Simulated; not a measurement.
# How the lattice of Tl takes up heat

Tl (space group P6₃/mmc, No. 194); a = 3.586 Å and c = 5.645 Å. The phonons behind the curve were computed with PBE by density-functional perturbation theory on 3 × 3 × 2 wavevectors (a plane-wave cutoff of 420 eV and 18 × 18 × 10 k-points), at the computed lattice constants.

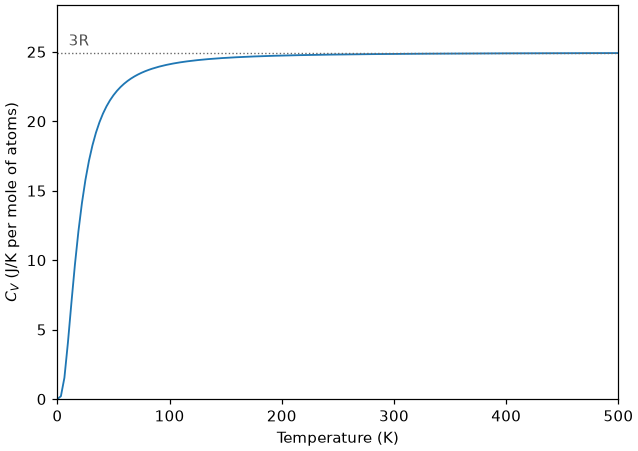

At 300 K the heat capacity is 24.8 J/K per mole of atoms, 100 % of the classical 3R = 24.9. It passes half of the classical value at 19 K. The highest phonon frequency is 79 cm⁻¹, which corresponds to 114 K: far below that temperature the stiffest modes are hardly excited. All of this is harmonic, at constant volume.

Cost of the run (DFPT phonons, PBE, Tl, 2 atoms, k-mesh 18×18×10, cutoff 420 eV, q-mesh 3×3×2): 4.5 min of wall time on 4 threads of Intel Xeon at 2.70GHz, shared host.
